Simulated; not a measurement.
# InNi2SbO6 (R3): seeking the equilibrium cell, part 3 of 4

Aim: the volume at which the pressure of InNi2SbO6 (R3) vanishes.

DFT r²SCAN, scalar-relativistic, plane waves, PAW. Earlier steps stand in the parts before.

## (4) Volume adjusted, run 3

Input file input.yaml:

```yaml
crystal:
  lattice:
    - [2.6001517552, 1.5011983158, 4.6844440938]
    - [-2.6001517552, 1.5011983158, 4.6844440938]
    - [0.0, -3.0023966316, 4.6844440938]
  atoms:
    - { symbol: In, position: [0.204611334, 0.204611334, 0.204611334] }
    - { symbol: Ni, position: [0.999448199, 0.999448199, 0.999448199], spin: 1.78 }
    - { symbol: Ni, position: [0.4942205525, 0.4942205525, 0.4942205525], spin: -1.79 }
    - { symbol: Sb, position: [0.6955393363, 0.6955393363, 0.6955393363] }
    - { symbol: O, position: [0.7862011387, 0.0822889084, 0.4134546068] }
    - { symbol: O, position: [0.0822889084, 0.4134546068, 0.7862011387] }
    - { symbol: O, position: [0.4134546068, 0.7862011387, 0.0822889084] }
    - { symbol: O, position: [0.3029218378, 0.8835522547, 0.6141601617] }
    - { symbol: O, position: [0.8835522547, 0.6141601617, 0.3029218378] }
    - { symbol: O, position: [0.6141601617, 0.3029218378, 0.8835522547] }
basis:
  ecutwfc: 500
  ecutrho_ratio: 4
kpoints:
  mp_grid: { grid: [6, 6, 6] }
hamiltonian:
  xc: r2scan
scf:
  occupations: { method: gaussian, width: 0.05 }
output:
  forces: true
  stress: true
  eigenvalues: true
  populations: true
magnetization:
  spin_polarized: true
relax:
  f_tol: 0.04
  max_steps: 40
  cell: { stress_tol: 0.4, fix: [volume] }
```

Run with:

```console
$ dft run input.yaml --threads 8 --pin off --max-ram 22528MiB --backend cpu --events-out ev --progress --plain --runs-dir out
```

Standard output:

```text
Warning: RAYON_NUM_THREADS=8 ignored (pool sized by the plan → 8); use --threads N
Engine: dft, x86_64-unknown-linux-gnu
Pseudopotentials: kind: paw
Pseudopotential: In, paw, valence charge 13, recommended cutoff 500 eV (meta_gga), In.paw
Pseudopotential: Ni, paw, valence charge 18, recommended cutoff 500 eV (meta_gga), Ni.paw
Pseudopotential: Sb, paw, valence charge 15, recommended cutoff 500 eV (meta_gga), Sb.paw
Pseudopotential: O, paw, valence charge 6, recommended cutoff 500 eV (meta_gga), O.paw
Functional definition: r2SCAN
  parameter k0 = 0.174
  parameter k1 = 0.065
  parameter a1 = 4.9479
  exchange = r2scan_x(k0 = k0, k1 = k1, a1 = a1)
  correlation = r2scan_c
Crystal: 10 atoms, lattice volume = 109.710 Å³
Basis set: ecut = 500 eV, 2807 PW (Γ), exchange–correlation on 180×180×180 points (64 copies of the dense FFT grid, shifted against one another)
Bands: 63, of which v1, the nominal top of the filled ones, is band 50 counted from 1 (49 counted from 0)
Symmetry: 3 space group operations
Space group: R3 (ITA 146), of the structure as read, at distance tolerance 4.8e-5 Å
Magnetic group: BNS 146.10 (UNI 1240), of the structure as read, at distance tolerance 4.8e-5 Å
k-points: 40 of 216 (time reversal used)
Non-local potential: In, projectors of the file, l = 0: 2, l = 1: 2, l = 2: 2, l = 3: 2
Non-local potential: Ni, projectors of the file, l = 0: 3, l = 1: 2, l = 2: 3, l = 3: 1
Non-local potential: Sb, projectors of the file, l = 0: 2, l = 1: 2, l = 2: 2, l = 3: 2
Non-local potential: O, projectors of the file, l = 0: 2, l = 1: 2, l = 2: 1
PAW form: soft (Blöchl's): semilocal exchange-correlation on the pseudo side does not see the compensation charge
PAW frozen core: In, regenerated for the run's functional (the file was generated under x = pbe(κ = 0.804, μ = 0.2195149727645171), c = pbe(β = 0.06672455060314922))
PAW frozen core: Ni, regenerated for the run's functional (the file was generated under x = pbe(κ = 0.804, μ = 0.2195149727645171), c = pbe(β = 0.06672455060314922))
PAW frozen core: Sb, regenerated for the run's functional (the file was generated under x = pbe(κ = 0.804, μ = 0.2195149727645171), c = pbe(β = 0.06672455060314922))
PAW frozen core: O, regenerated for the run's functional (the file was generated under x = pbe(κ = 0.804, μ = 0.2195149727645171), c = pbe(β = 0.06672455060314922))
PAW one-centre angular grid: In, 590 points (default); XC on 289 of its mesh's 2783 points in the sphere
PAW one-centre angular grid: Ni, 590 points (default); XC on 160 Gauss nodes
PAW one-centre angular grid: Sb, 590 points (default); XC on 160 Gauss nodes
PAW one-centre angular grid: O, 302 points (default); XC on 160 Gauss nodes
Initial density: superposition of atomic densities (chi_scale 0.1, normalization cell, long waves kept (reshape's long-wave potential 0.03 eV rms))
Starting moments: Σ|m| = 3.57 μB on 2 of 10 sites
Initial wavefunctions: pseudopotential atomic-orbital guess
Functional: x = r2scan, c = r2scan; τ floored in thin density (d = 2e-4 eV/Å³)
SCF iter   1: F=—  HF=-27211.058202 eV  |F-HF|=—  |Δ(HF+E_count)|=         —  Δρ=9.51e-2 (↑9.51e-2 ↓9.36e-2)  dr2=2.65e1  dr2_τ=9.25e-2  dr2_m=8.49e-1  M=0.000 μB ∫|m|=3.053 μB  β_m=0.30  ethr=3.10e-3  ⟨swp⟩=6.0  Hψ=18509  notcnv=0  defer=5
Mixer restart at iter 1: flushing history
preconditioner: auto → Resta (q_TF=auto, 2.686 Å⁻¹)  ε∞=4.4  [insulator: Δε(μ)=0.779 eV  Ē_g=17.703 eV  σ=0.050 eV  W_gap=1.00  n_scr=34 (ndim 8)  ℏωp=32.5 eV  f_vac=0.002  D(μ)=0.00/eV (n_scr^D=0)  ε∞_Penn≈4.4]
spin=Collinear: Resta preconditioning applied to the charge; magnetization (m = ρ↑ − ρ↓) channel mixes plain (no charge-response kernel on spin).
SCF iter   2: F=—  HF=-27211.163474 eV  |F-HF|=—  |Δ(HF+E_count)|=   1.05e-1  Δρ=4.26e-2 (↑4.26e-2 ↓4.24e-2)  dr2=4.77e0  dr2_τ=5.20e-2  dr2_m=4.21e-1  M=0.000 μB ∫|m|=3.459 μB  β_m=0.30  ethr=3.10e-3  ⟨swp⟩=3.9  Hψ=10478  notcnv=0  defer=718  κ⁻¹=1.0e0(r=1)
SCF iter   3: F=—  HF=-27211.926591 eV  |F-HF|=—  |Δ(HF+E_count)|=   7.63e-1  Δρ=2.62e-2 (↑2.62e-2 ↓2.60e-2)  dr2=1.51e0  dr2_τ=1.91e-2  dr2_m=1.94e-1  M=0.000 μB ∫|m|=3.574 μB  β_m=0.30  ethr=3.10e-3  ⟨swp⟩=2.0  Hψ=6173  notcnv=0  defer=713  κ⁻¹=3.5e-2(r=2)
SCF iter   4: F=—  HF=-27212.268964 eV  |F-HF|=—  |Δ(HF+E_count)|=   3.42e-1  Δρ=9.45e-3 (↑9.45e-3 ↓9.37e-3)  dr2=1.15e-1  dr2_τ=1.81e-3  dr2_m=2.42e-2  M=0.000 μB ∫|m|=3.693 μB  β_m=0.30  ethr=1.51e-3  ⟨swp⟩=3.0  Hψ=7372  notcnv=0  defer=713  κ⁻¹=3.0e-3(r=3)
SCF iter   5: F=—  HF=-27212.329921 eV  |F-HF|=—  |Δ(HF+E_count)|=         —  Δρ=6.44e-3 (↑6.44e-3 ↓6.27e-3)  dr2=5.14e-2  dr2_τ=7.03e-4  dr2_m=1.56e-2  M=0.000 μB ∫|m|=3.738 μB  β_m=0.30  ethr=1.15e-4  ⟨swp⟩=2.7  Hψ=8374  notcnv=0  defer=714
Mixer restart at iter 5: flushing history
SCF iter   6: F=—  HF=-27212.350733 eV  |F-HF|=—  |Δ(HF+E_count)|=   2.08e-2  Δρ=4.98e-3 (↑4.98e-3 ↓4.91e-3)  dr2=3.23e-2  dr2_τ=3.65e-4  dr2_m=1.02e-2  M=0.000 μB ∫|m|=3.746 μB  β_m=0.30  ethr=5.14e-5  ⟨swp⟩=2.0  Hψ=5215  notcnv=0  defer=714  κ⁻¹=1.0e0(r=1)
SCF iter   7: F=—  HF=-27212.371314 eV  |F-HF|=—  |Δ(HF+E_count)|=   2.06e-2  Δρ=8.77e-4 (↑8.11e-4 ↓8.77e-4)  dr2=1.79e-3  dr2_τ=1.83e-5  dr2_m=1.99e-4  M=0.000 μB ∫|m|=3.765 μB  β_m=0.30  ethr=3.23e-5  ⟨swp⟩=2.0  Hψ=9290  notcnv=0  defer=714  κ⁻¹=7.5e-3(r=2)
SCF iter   8: F=—  HF=-27212.371487 eV  |F-HF|=—  |Δ(HF+E_count)|=   1.73e-4  Δρ=4.61e-4 (↑4.59e-4 ↓4.61e-4)  dr2=4.29e-4  dr2_τ=4.31e-6  dr2_m=2.51e-5  M=0.000 μB ∫|m|=3.762 μB  β_m=0.30  ethr=1.79e-6  ⟨swp⟩=2.0  Hψ=6854  notcnv=0  defer=714  κ⁻¹=2.2e-3(r=3)
SCF iter   9: F=—  HF=-27212.371992 eV  |F-HF|=—  |Δ(HF+E_count)|=   5.05e-4  Δρ=3.01e-4 (↑3.01e-4 ↓2.73e-4)  dr2=1.59e-4  dr2_τ=1.83e-6  dr2_m=3.32e-6  M=0.000 μB ∫|m|=3.761 μB  β_m=0.30  ethr=4.29e-7  ⟨swp⟩=2.0  Hψ=9187  notcnv=0  defer=714  κ⁻¹=6.2e-4(r=4)
SCF iter  10: F=—  HF=-27212.372212 eV  |F-HF|=—  |Δ(HF+E_count)|=   2.20e-4  Δρ=1.07e-4 (↑1.07e-4 ↓9.72e-5)  dr2=4.73e-5  dr2_τ=3.06e-7  dr2_m=3.94e-7  M=0.000 μB ∫|m|=3.759 μB  β_m=0.30  ethr=1.59e-7  ⟨swp⟩=2.0  Hψ=9040  notcnv=0  defer=714  κ⁻¹=5.8e-5(r=5)
SCF iter  11: F=—  HF=-27212.372215 eV  |F-HF|=—  |Δ(HF+E_count)|=   2.72e-6  Δρ=3.84e-5 (↑3.81e-5 ↓3.84e-5)  dr2=6.84e-6  dr2_τ=4.66e-8  dr2_m=3.52e-7  M=0.000 μB ∫|m|=3.759 μB  β_m=0.30  ethr=4.73e-8  ⟨swp⟩=2.0  Hψ=7983  notcnv=0  defer=714  κ⁻¹=1.7e-5(r=6)
SCF iter  12: F=—  HF=-27212.372213 eV  |F-HF|=—  |Δ(HF+E_count)|=   1.33e-6  Δρ=2.26e-5 (↑2.26e-5 ↓2.12e-5)  dr2=8.31e-7  dr2_τ=7.47e-9  dr2_m=7.33e-8  M=0.000 μB ∫|m|=3.760 μB  β_m=0.30  ethr=6.84e-9  ⟨swp⟩=2.0  Hψ=6640  notcnv=0  defer=714  κ⁻¹=5.3e-6(r=7)
SCF iter  13: F=—  HF=-27212.372214 eV  |F-HF|=—  |Δ(HF+E_count)|=   8.87e-7  Δρ=1.22e-5 (↑1.22e-5 ↓9.99e-6)  dr2=1.95e-7  dr2_τ=3.04e-9  dr2_m=3.41e-8  M=0.000 μB ∫|m|=3.760 μB  β_m=0.30  ethr=8.31e-10  ⟨swp⟩=2.0  Hψ=9028  notcnv=0  defer=714  κ⁻¹=1.2e-6(r=8)
SCF iter  14: F=-27212.372214 eV  HF=-27212.372214 eV  |F-HF|=2.14e-8  |Δ(HF+E_count)|=   1.94e-7  Δρ=6.91e-6 (↑6.91e-6 ↓5.16e-6)  dr2=5.50e-8  dr2_τ=7.29e-10  dr2_m=1.25e-8  M=0.000 μB ∫|m|=3.760 μB  ethr=1.00e-10  ⟨swp⟩=10.5  Hψ=27706  notcnv=0
SCF 1 converged in 14 iterations: F = -27212.372214 eV  dr2 = 5.50e-8
relax step   1: F+E_penalty+E_count = -27212.37221448 eV  Δ(F+E_penalty+E_count) = +0.000e0 eV  max|allowed force component| = 1.824e-1 eV/Å  Δτ_max = 0.0000 Å  P = +1.800 GPa  Ω = 109.710 Å³  fix = [volume]  reactions: volume +1.800 GPa  (14 SCF iters, dr2 threshold 1.00e-7 eV, accepted)
[... 15 lines left out ...]
relax step   2: F+E_penalty+E_count = -27212.37963203 eV  Δ(F+E_penalty+E_count) = -7.418e-3 eV  max|allowed force component| = 8.166e-2 eV/Å  Δτ_max = 0.0098 Å  P = +1.328 GPa  Ω = 109.710 Å³  fix = [volume]  reactions: volume +1.328 GPa  (8 SCF iters, dr2 threshold 1.00e-6 eV, accepted)
[... 12 lines left out ...]
relax step   3: F+E_penalty+E_count = -27212.38141243 eV  Δ(F+E_penalty+E_count) = -1.780e-3 eV  max|allowed force component| = 3.031e-2 eV/Å  Δτ_max = 0.0065 Å  P = +1.103 GPa  Ω = 109.710 Å³  energy of the carried Pulay correction = +3.414e-17 eV  fix = [volume]  reactions: volume +1.103 GPa  (8 SCF iters, dr2 threshold 4.17e-7 eV, accepted)
[... 13 lines left out ...]
relax step   4: F+E_penalty+E_count = -27212.38138501 eV  Δ(F+E_penalty+E_count) = +2.742e-5 eV  max|allowed force component| = 2.992e-2 eV/Å  Δτ_max = 0.0000 Å  P = +1.103 GPa  Ω = 109.710 Å³  fix = [volume]  reactions: volume +1.103 GPa  stress off target by 5.23e-3 GPa on what of the cell is left free  SCF on the basis re-selected at this cell (its energy is not comparable with the rows above)  (8 SCF iters)
basis re-selected at this cell: Δ(F+E_penalty+E_count) = +2.742e-5 eV, ΔP = +0.000 GPa vs the last step (what re-selecting the basis moved, of the pressure what is left beyond the Pulay correction that the steps carried, after the strain that the cell walked since its last selection, with what the two solves' SCF thresholds leave and, on support functions, any second-order correction that the steps lacked; it is no measure of the basis error at this ecutwfc). This SCF's stress stands 5.23e-3 GPa from its target on what of the cell is left free (relax.cell.stress_tol is 4.00e-1 GPa) and its largest allowed force component is 2.99e-2 eV/Å (relax.f_tol is 4.00e-2 eV/Å): within both
SCF converged after 8 iterations
Stability not checked: this state was not tested for a lower state beside it, because the mixer in use, unlike msr1, does not test its closes by its own steps (another_mixer; see scf.mixing.algorithm and scf.lower_state_search)
Magnetization: 0.0000 μB (50.0000 up, 50.0000 down)
Absolute magnetization: 3.7625 μB (∫|ρ↑−ρ↓|, with the PAW one-centre terms)
Spin contamination: 1.9388 ħ² per cell (⟨S²⟩ above its minimum at these occupations)
Per-site moments (μB) at R_I (Å): [(0.0011285071394322413, 0.8666743760824172), (1.6064421447413972, 0.834048279748876), (-1.6145821578027073, 0.8440839204502337), (-0.0014631280932486494, 0.8155300354384379), (0.006713059149333836, 0.8155300354384379), (0.006713059149333777, 0.8155300354384379), (0.006713059149333523, 0.8155300354384383), (-0.004887588640238649, 0.8340482797488762), (-0.004887588640239058, 0.8340482797488763), (-0.004887588640239103, 0.834048279748876)]
Free energy (F): -27212.381385 eV
Harris-Foulkes:  -27212.381385 eV  (|F-HF|=8.62e-10)
Internal energy: -27212.381385 eV  (E = F + TS)
E sigma→0 (E₀):  -27212.381385 eV
Fermi energy:    11.562073 eV
--- Per-component energies (eV) ---
  E_band       = -964.996743
  E_kinetic    = 2065.198405
  E_local      = -12938.726504  (includes V_loc(G=0)·N_el)
  E_nonlocal   = 2326.711269
  E_hartree    = 5387.583905
  E_xc         = -919.493981
  E_vxc        = -1064.742729  (∫ρ·V_xc dr)
  E_paw        = -13059.391806  (= ΣΔE_a)
  E_vpaw       = -2197.894997  (= ΣTr[D̂ρ^β])
  E_aug_tail   = 0.006406  (compensation charges beyond the density's cutoff)
  E_vtau       = 69.287413  (kinetic-family band-sum trace: ∫τ·v_τ [+ j·A + Jᵃ·Aᵃ] dr)
  E_ewald      = -10074.948881
  E_core_change = 0.679800  (= ΣΔE_core)
  E_smearing   = -0.000000  (= −TS)
  E_closure    = -0.000000  (closes the sum)
  Σ components = -27212.381385   (vs F -27212.381385, Δ=0.00e0)
--- Forces (eV/Å), atoms counted from 1 ---
  atom   1  In     0.00000000     0.00000000     0.02991998
  atom   2  Ni    -0.00000000     0.00000000    -0.02845229
  atom   3  Ni    -0.00000000    -0.00000000    -0.00174908
  atom   4  Sb    -0.00000000    -0.00000000    -0.00390985
  atom   5  O     -0.00775130    -0.01778573    -0.01080157
  atom   6  O     -0.01152724     0.01560569    -0.01080157
  atom   7  O      0.01927854     0.00218004    -0.01080157
  atom   8  O     -0.01038247    -0.00827074     0.01220983
  atom   9  O     -0.00197144     0.01312685     0.01220983
  atom  10  O      0.01235390    -0.00485611     0.01220983
  max |Σ_I F_I| component: 3.36e-5 eV/Å
--- Stress (GPa, compression-positive) ---
        1.100270       0.000009      -0.000000
       -0.000009       1.100270       0.000000
       -0.000000       0.000000       1.108115
  P = ⅓ Tr σ = 1.1029 GPa (11.029 kbar)
--- Band table (eV; the first three rows and the last of 80) ---
  k-point 0 ↑: bands = ["-96.8831", "-93.9841", "-55.8087", "-55.8087", "-55.7282", "-53.0278", "-53.0215", "-53.0215", "-19.3764", "-19.3764", "-19.1948", "-19.1661", "-19.1661", "-10.1580", "-8.3386", "-8.2644", "-8.2644", "-7.8534", "-7.8534", "-2.9392", "-2.9158", "-2.9158", "-2.6379", "-2.6379", "1.0583", "4.1617", "4.1617", "4.7148", "5.1477", "5.7891", "5.7891", "6.4064", "6.5699", "6.5699", "6.9190", "7.9912", "7.9912", "8.4056", "8.4056", "8.5290", "8.9259", "8.9259", "9.5065", "9.5882", "9.5882", "9.9597", "9.9597", "10.3156", "10.8170", "10.8170", "12.2584", "14.0061", "14.0061", "16.2023", "18.2851", "19.3246", "19.3246", "19.5382", "20.9752", "20.9935", "21.8580", "21.8580", "22.5794"]
[... 3 lines left out ...]
--- Relaxed structure (3 steps of the walk, 3 accepted, 1 SCFs on fresh bases) ---
  F+E_penalty+E_count = -27212.38138501 eV   max|allowed force component| = 2.992e-2 eV/Å   (the final SCF, on the basis selected at the relaxed cell)
  cell:  # Å, volume = 109.7100 Å³
    - [2.6043065375719436, 1.503597080519464, 4.66950935364993]
    - [-2.6043065375719436, 1.503597080519464, 4.66950935364993]
    - [-2.6530447830168008e-20, -3.007194161038928, 4.66950935364993]
  atoms:
    - { symbol: In, position: [0.20508905250401588, 0.20508905250401588, 0.20508905250401588] }
    - { symbol: Ni, position: [0.9993816370245209, 0.9993816370245209, 0.9993816370245209] }
    - { symbol: Ni, position: [0.4938829272769086, 0.4938829272769086, 0.4938829272769086] }
    - { symbol: Sb, position: [0.6960664249174523, 0.6960664249174523, 0.6960664249174523] }
    - { symbol: O, position: [0.7850370395641978, 0.08533900909655046, 0.4124422390688625] }
    - { symbol: O, position: [0.08533900909655051, 0.41244223906886257, 0.7850370395641977] }
    - { symbol: O, position: [0.41244223906886257, 0.7850370395641978, 0.08533900909655062] }
    - { symbol: O, position: [0.3003369707457439, 0.8824388128699534, 0.6163842168317932] }
    - { symbol: O, position: [0.8824388128699534, 0.6163842168317931, 0.300336970745744] }
    - { symbol: O, position: [0.6163842168317933, 0.30033697074574406, 0.8824388128699534] }
--- Löwdin populations: 10 sites ---
  site symbol       q [e]    m [muB]
     0     In     11.8522     0.0022
     1     Ni     16.7553     1.5889
     2     Ni     16.7477    -1.6003
     3     Sb     12.7150    -0.0003
     4      O      6.9106     0.0036
     5      O      6.9106     0.0036
     6      O      6.9106     0.0036
     7      O      6.9008    -0.0002
     8      O      6.9008    -0.0002
     9      O      6.9008    -0.0002
  spilling = 0.004957 (of n_electrons = 100.000000)
```

Run time: 23 s. Hardware: 8 threads of AMD EPYC 9R45 (Zen 5), shared host; peak memory 1.4 GiB.

How the relaxation went:

```tsv
step	energy from step 1 (meV/atom)	largest force component (eV/Å)	pressure (GPa)	volume (Å³/atom)
1	0.0	0.182	1.80	10.971
2	-0.7	0.082	1.33	10.971
3	-0.9	0.030	1.10	10.971
4	-0.9	0.030	1.10	10.971
```

Step 1 is the start. Step 4 repeats the geometry before it on a plane-wave basis chosen anew for the final cell, which leaves the energy as it was. The run keeps the 3 symmetry operations that it found, so it can't reach a distortion that breaks them.

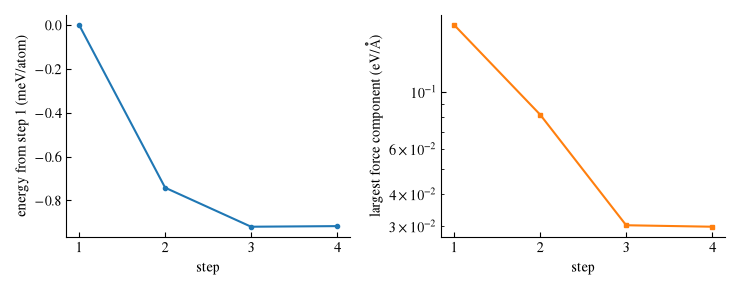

Energy (left) and largest force (right) by step.

In short: volume 10.971 Å³/atom, pressure 1.10 GPa, mesh gap 1.40 eV, moments in the atoms' spheres Ni 1.61, -1.61 μB.

[end of part 3 of 4]
